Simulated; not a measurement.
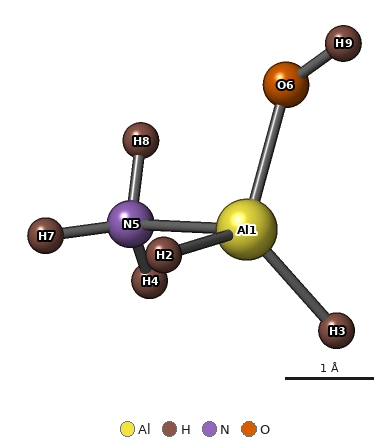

**Figure 1.** The starting structure (ball-and-stick view, seen at a tilt; atoms are numbered from 1 in the order of the input). Sticks mark near contacts. Bond lengths as drawn: Al–H 1.60 Å, Al–N 2.04 Å, Al–O 1.74 Å, H–N 1.01 to 1.02 Å and H–O 0.95 Å.

Run report: AlNH₆O, geometry relaxation

System: AlNH₆O.
Method: RKS PBE0-D4/def2-TZVP.

Figures and captions count atoms from 1; the log counts them from 0 in places.

What the program printed:
```
Functional definition: PBE0
  name "PBE0"
  cite "Adamo & Barone, J. Chem. Phys. 110, 6158 (1999) doi:10.1063/1.478522"
  cite "Perdew, Burke & Ernzerhof, Phys. Rev. Lett. 77, 3865 (1996) doi:10.1103/PhysRevLett.77.3865"
  parent pbe
  parameter a = 0.25
  parameter kappa = 0.804
  parameter beta = 0.06672455060314922
  exchange = (1 - a)*pbe_x(kappa = kappa, mu = beta*pi^2/3) + a*exact_x
  correlation = pbe_c(beta = beta)
849 factors; their error is unknown
mean field evaluation 1: about -10219.3640 eV, gradient 7.4e1 eV
mean field evaluation 2: about -10203.2519 eV, gradient 1.2e2 eV
mean field evaluation 4: about -10228.4253 eV, gradient 6.6e0 eV
mean field evaluation 8: about -10228.5169 eV, gradient 3.2e-2 eV
mean field -10228.51685912 eV, -375.8910614348 hartree, gradient 6.2e-5 eV, S^2 0.000000; 0 other end points of the search recorded, 0 dependent functions left out
the calculation of the forces begins
reference -10228.51689271 eV, -375.8910626693 hartree; 17, 17 occupied and 118, 118 virtual orbitals, 849 factors
relax step   1: F+E_penalty+E_count = -10228.61912707 eV  Δ(F+E_penalty+E_count) = +0.000e0 eV  max|allowed force component| = 5.829e-2 eV/Å  Δτ_max = 0.0000 Å  (24 SCF iters, accepted)
these checks for a lower state are left out or cut short: starts, cluster_reference, orbital_swaps, neighbouring_geometries, increment
849 factors; their error is unknown
mean field evaluation 16: about -10228.5011 eV, gradient 2.8e-4 eV
mean field -10228.51711714 eV, -375.8910709170 hartree, gradient 1.1e-5 eV, S^2 0.000000; 0 other end points of the search recorded, 0 dependent functions left out
the calculation of the forces begins
reference -10228.51715076 eV, -375.8910721526 hartree; 17, 17 occupied and 118, 118 virtual orbitals, 849 factors
relax step   2: F+E_penalty+E_count = -10228.61931277 eV  Δ(F+E_penalty+E_count) = -1.857e-4 eV  max|allowed force component| = 2.056e-2 eV/Å  Δτ_max = 0.0062 Å  (30 SCF iters, accepted)
these checks for a lower state are left out or cut short: starts, cluster_reference, orbital_swaps, neighbouring_geometries, increment
849 factors; their error is unknown
mean field -10228.51717176 eV, -375.8910729242 hartree, gradient 7.8e-6 eV, S^2 0.000000; 0 other end points of the search recorded, 0 dependent functions left out
the calculation of the forces begins
reference -10228.51720537 eV, -375.8910741595 hartree; 17, 17 occupied and 118, 118 virtual orbitals, 849 factors
relax step   3: F+E_penalty+E_count = -10228.61939725 eV  Δ(F+E_penalty+E_count) = -8.448e-5 eV  max|allowed force component| = 2.355e-2 eV/Å  Δτ_max = 0.0032 Å  (22 SCF iters, accepted)
these checks for a lower state are left out or cut short: starts, cluster_reference, orbital_swaps, neighbouring_geometries, increment
849 factors; their error is unknown
mean field evaluation 32: about -10228.5172 eV, gradient 3.2e-3 eV
mean field -10228.51722001 eV, -375.8910746975 hartree, gradient 1.1e-5 eV, S^2 0.000000; 0 other end points of the search recorded, 0 dependent functions left out
the calculation of the forces begins
reference -10228.51725362 eV, -375.8910759326 hartree; 17, 17 occupied and 118, 118 virtual orbitals, 849 factors
relax step   4: F+E_penalty+E_count = -10228.61947116 eV  Δ(F+E_penalty+E_count) = -7.391e-5 eV  max|allowed force component| = 2.298e-2 eV/Å  Δτ_max = 0.0040 Å  (30 SCF iters, accepted)
these checks for a lower state are left out or cut short: starts, cluster_reference, orbital_swaps, neighbouring_geometries, increment
849 factors; their error is unknown
mean field -10228.51726591 eV, -375.8910763842 hartree, gradient 1.1e-5 eV, S^2 0.000000; 0 other end points of the search recorded, 0 dependent functions left out
the calculation of the forces begins
reference -10228.51729952 eV, -375.8910776194 hartree; 17, 17 occupied and 118, 118 virtual orbitals, 849 factors
relax step   5: F+E_penalty+E_count = -10228.61952882 eV  Δ(F+E_penalty+E_count) = -5.766e-5 eV  max|allowed force component| = 1.723e-2 eV/Å  Δτ_max = 0.0044 Å  (30 SCF iters, accepted)
these checks for a lower state are left out or cut short: starts, cluster_reference, orbital_swaps, neighbouring_geometries, increment
849 factors; their error is unknown
mean field -10228.51729248 eV, -375.8910773607 hartree, gradient 1.1e-5 eV, S^2 0.000000; 0 other end points of the search recorded, 0 dependent functions left out
the calculation of the forces begins
reference -10228.51732610 eV, -375.8910785961 hartree; 17, 17 occupied and 118, 118 virtual orbitals, 849 factors
relax step   6: F+E_penalty+E_count = -10228.61954940 eV  Δ(F+E_penalty+E_count) = -2.058e-5 eV  max|allowed force component| = 9.348e-3 eV/Å  Δτ_max = 0.0021 Å  (22 SCF iters, accepted)
these checks for a lower state are left out or cut short: starts, cluster_reference, orbital_swaps, neighbouring_geometries, increment
849 factors; their error is unknown
mean field -10228.51730273 eV, -375.8910777371 hartree, gradient 1.4e-5 eV, S^2 0.000000; 0 other end points of the search recorded, 0 dependent functions left out
the calculation of the forces begins
reference -10228.51733635 eV, -375.8910789727 hartree; 17, 17 occupied and 118, 118 virtual orbitals, 849 factors
relax step   7: F+E_penalty+E_count = -10228.61955500 eV  Δ(F+E_penalty+E_count) = -5.595e-6 eV  max|allowed force component| = 6.529e-4 eV/Å  Δτ_max = 0.0008 Å  (21 SCF iters, accepted)
849 factors; their error is unknown
mean field evaluation 64: about -10228.5173 eV, gradient 1.1e-2 eV
```

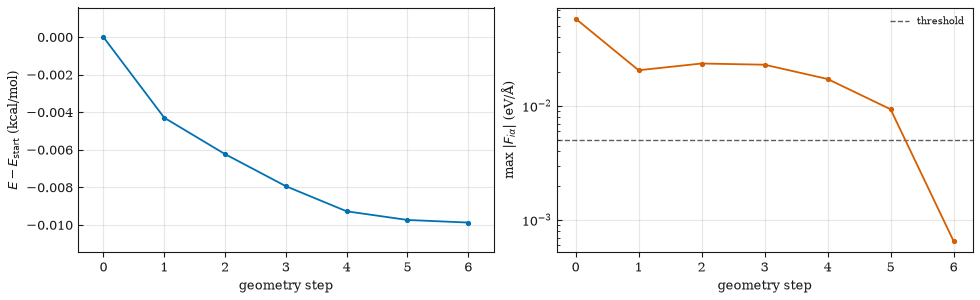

**Figure 2.** Progress of the relaxation, step by step (the first geometry is step 0 here and step 1 in the log). After 6 geometry steps the energy has fallen by 0.01 kcal/mol. Largest force component: 0.058 eV/Å at the start, 0.00065 eV/Å at the end. H9 moves most after the best rigid fit: 0.009 Å. Largest moves by element: H 0.009 Å, O 0.007 Å, Al 0.004 Å, N 0.001 Å. (Atoms are counted from 1 in the order of the input.)

```
mean field -10228.51730273 eV, -375.8910777371 hartree, gradient 1.3e-5 eV, S^2 0.000000; 1 other end points of the search recorded, 0 dependent functions left out
the calculation of the forces begins
reference -10228.51733635 eV, -375.8910789727 hartree; 17, 17 occupied and 118, 118 virtual orbitals, 849 factors
Total energy: -10228.61958862 eV, -375.8948366742 hartree
Atom 0 at    -0.731962     0.395057     0.169175 Å, force    -0.000296     0.000134    -0.000035 eV/Å
Atom 1 at    -1.636277    -0.913605    -0.020469 Å, force    -0.000188    -0.000215    -0.000017 eV/Å
Atom 2 at    -0.618169     1.410564    -1.064579 Å, force    -0.000022     0.000218    -0.000151 eV/Å
Atom 3 at    -1.992347     2.414716     1.271093 Å, force     0.000006     0.000052    -0.000322 eV/Å
Atom 4 at    -1.761175     1.472216     1.563947 Å, force    -0.000033     0.000162     0.000344 eV/Å
Atom 5 at     0.624271     0.286310     1.249586 Å, force     0.000653    -0.000264     0.000086 eV/Å
Atom 6 at    -2.605539     1.020137     1.895881 Å, force    -0.000092    -0.000234    -0.000156 eV/Å
Atom 7 at    -1.094393     1.522790     2.331079 Å, force     0.000037     0.000093     0.000160 eV/Å
Atom 8 at     1.440168    -0.162639     1.044030 Å, force    -0.000064     0.000053     0.000090 eV/Å
Dipole moment:    -0.388523     0.444980     0.611339 e Å
```

Trajectory as extended XYZ (Å, eV, eV/Å), 7 frames, from step=1 to step=7:
```
9
Properties=species:S:1:pos:R:3:forces:R:3 step=1 energy=-10228.61913
Al   -0.7279    0.3934    0.1701   -0.0583   0.0325   0.0147
H    -1.6363   -0.9128   -0.0187    0.0136  -0.0048  -0.0025
H    -0.6187    1.4111   -1.0628    0.0122  -0.0084  -0.0007
H    -1.9910    2.4140    1.2696   -0.0001   0.0007   0.0002
N    -1.7607    1.4717    1.5635    0.0008  -0.0019  -0.0040
O     0.6247    0.2890    1.2560    0.0193  -0.0247  -0.0364
H    -2.6058    1.0199    1.8939   -0.0003  -0.0004   0.0005
H    -1.0953    1.5224    2.3317   -0.0012   0.0012   0.0016
H     1.4356   -0.1631    1.0364    0.0140   0.0058   0.0267
9
Properties=species:S:1:pos:R:3:forces:R:3 step=2 energy=-10228.61931
Al   -0.7306    0.3958    0.1727   -0.0007  -0.0015  -0.0042
H    -1.6310   -0.9152   -0.0200   -0.0054   0.0035   0.0054
H    -0.6136    1.4079   -1.0637   -0.0045   0.0052   0.0047
H    -1.9941    2.4160    1.2713    0.0011   0.0014   0.0001
N    -1.7635    1.4739    1.5656    0.0112  -0.0094  -0.0108
O     0.6271    0.2864    1.2524   -0.0037  -0.0074  -0.0204
H    -2.6086    1.0218    1.8955    0.0001  -0.0015   0.0013
H    -1.0987    1.5252    2.3344   -0.0009   0.0018   0.0032
H     1.4374   -0.1663    1.0315    0.0028   0.0079   0.0206
9
Properties=species:S:1:pos:R:3:forces:R:3 step=3 energy=-10228.61940
Al   -0.7305    0.3953    0.1714   -0.0072   0.0054   0.0050
H    -1.6329   -0.9147   -0.0196   -0.0014   0.0013   0.0018
H    -0.6151    1.4091   -1.0637   -0.0013   0.0014   0.0018
H    -1.9929    2.4153    1.2708    0.0000   0.0010   0.0002
N    -1.7623    1.4730    1.5649    0.0046  -0.0045  -0.0062
O     0.6258    0.2871    1.2529    0.0022  -0.0115  -0.0236
H    -2.6073    1.0210    1.8951   -0.0005  -0.0005   0.0008
H    -1.0973    1.5243    2.3335    0.0000   0.0003   0.0007
H     1.4371   -0.1649    1.0344    0.0036   0.0070   0.0193
9
Properties=species:S:1:pos:R:3:forces:R:3 step=4 energy=-10228.61947
Al   -0.7311    0.3950    0.1701   -0.0026   0.0063   0.0117
H    -1.6347   -0.9142   -0.0193    0.0005  -0.0002  -0.0013
H    -0.6166    1.4103   -1.0637    0.0002  -0.0010  -0.0010
H    -1.9920    2.4147    1.2706   -0.0009   0.0000   0.0001
N    -1.7613    1.4723    1.5641   -0.0022   0.0013   0.0003
O     0.6247    0.2875    1.2525    0.0034  -0.0117  -0.0230
H    -2.6061    1.0203    1.8949   -0.0006   0.0005  -0.0001
H    -1.0959    1.5233    2.3324    0.0010  -0.0010  -0.0012
H     1.4376   -0.1635    1.0381    0.0012   0.0059   0.0145
9
Properties=species:S:1:pos:R:3:forces:R:3 step=5 energy=-10228.61953
Al   -0.7320    0.3950    0.1692    0.0071   0.0021   0.0121
H    -1.6362   -0.9138   -0.0195    0.0008  -0.0008  -0.0023
H    -0.6179    1.4110   -1.0641    0.0005  -0.0015  -0.0020
H    -1.9916    2.4145    1.2708   -0.0007  -0.0010  -0.0003
N    -1.7608    1.4718    1.5635   -0.0054   0.0049   0.0054
O     0.6241    0.2872    1.2513    0.0000  -0.0077  -0.0172
H    -2.6054    1.0200    1.8952    0.0000   0.0007  -0.0009
H    -1.0945    1.5224    2.3312    0.0011  -0.0011  -0.0015
H     1.4389   -0.1626    1.0422   -0.0034   0.0045   0.0068
9
Properties=species:S:1:pos:R:3:forces:R:3 step=6 energy=-10228.61955
Al   -0.7323    0.3951    0.1690    0.0091  -0.0009   0.0072
H    -1.6365   -0.9136   -0.0202    0.0003  -0.0003  -0.0009
H    -0.6183    1.4108   -1.0646    0.0001  -0.0005  -0.0007
H    -1.9919    2.4147    1.2711    0.0000  -0.0008  -0.0001
N    -1.7610    1.4720    1.5637   -0.0029   0.0029   0.0036
O     0.6241    0.2867    1.2502   -0.0031  -0.0028  -0.0093
H    -2.6054    1.0201    1.8957    0.0005   0.0003  -0.0006
H    -1.0941    1.5223    2.3308   -0.0001  -0.0003  -0.0009
H     1.4399   -0.1624    1.0440   -0.0038   0.0024   0.0017
9
Properties=species:S:1:pos:R:3:forces:R:3 step=7 energy=-10228.61955
Al   -0.7320    0.3951    0.1692   -0.0003   0.0001   0.0000
H    -1.6363   -0.9136   -0.0205   -0.0002  -0.0002   0.0000
H    -0.6182    1.4106   -1.0646    0.0000   0.0002  -0.0002
H    -1.9923    2.4147    1.2711    0.0000   0.0001  -0.0003
N    -1.7612    1.4722    1.5639    0.0000   0.0002   0.0003
O     0.6243    0.2863    1.2496    0.0007  -0.0003   0.0001
H    -2.6055    1.0201    1.8959   -0.0001  -0.0002  -0.0002
H    -1.0944    1.5228    2.3311    0.0000   0.0001   0.0002
H     1.4402   -0.1626    1.0440   -0.0001   0.0001   0.0001
```

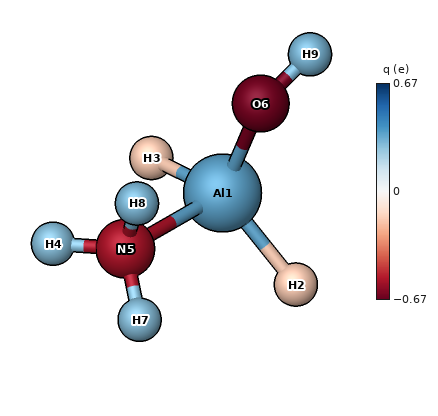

**Figure 3.** Mulliken charges, as the colour of each atom (ball-and-stick view, seen at an oblique angle; atoms are numbered from 1 in the order of the input; Mulliken charges depend strongly on the basis). By element: Al +0.35, H −0.17 to +0.30, N −0.55 and O −0.64 e.

This output came from the following input.

Input:
```yaml
crystal:
  periodic: [false, false, false]
  atoms:
    - {symbol: Al, position_ang: [-0.727886, 0.393441, 0.170090]}
    - {symbol: H, position_ang: [-1.636350, -0.912843, -0.018722]}
    - {symbol: H, position_ang: [-0.618714, 1.411059, -1.062809]}
    - {symbol: H, position_ang: [-1.991030, 2.414012, 1.269647]}
    - {symbol: N, position_ang: [-1.760660, 1.471656, 1.563469]}
    - {symbol: O, position_ang: [0.624676, 0.289032, 1.256034]}
    - {symbol: H, position_ang: [-2.605768, 1.019928, 1.893862]}
    - {symbol: H, position_ang: [-1.095275, 1.522388, 2.331736]}
    - {symbol: H, position_ang: [1.435584, -0.163126, 1.036435]}
basis:
  gaussian: {orbitals: def2-TZVP}
hamiltonian: {xc: pbe0, dispersion: d4}
relax: {f_tol: 0.005, max_steps: 200}
```

Launch command:
```bash
dft run in.yaml --threads 8 --pin off --events-out ev --progress --plain --max-ram 19148MiB
```

Key numbers:

```json
{"quantity": "outcome", "value": "converged"}
{"quantity": "total energy", "value": "−10228.6196 eV"}
{"quantity": "mean-field energy", "value": "−10228.5173 eV"}
{"quantity": "dispersion energy", "value": "−0.1023 eV"}
{"quantity": "SCF solution under orbital rotations", "value": "stable"}
{"quantity": "largest force (length of the vector) at the end", "value": "0.001 eV/Å"}
{"quantity": "dipole moment", "value": "4.08 D"}
{"quantity": "hardware", "value": "8 threads of Arm Neoverse V1, 23 GiB of memory available, shared host"}
{"quantity": "wall time", "value": "5.5 s (CPU time 36 s)"}
{"quantity": "peak memory", "value": "0.6 GiB"}
```
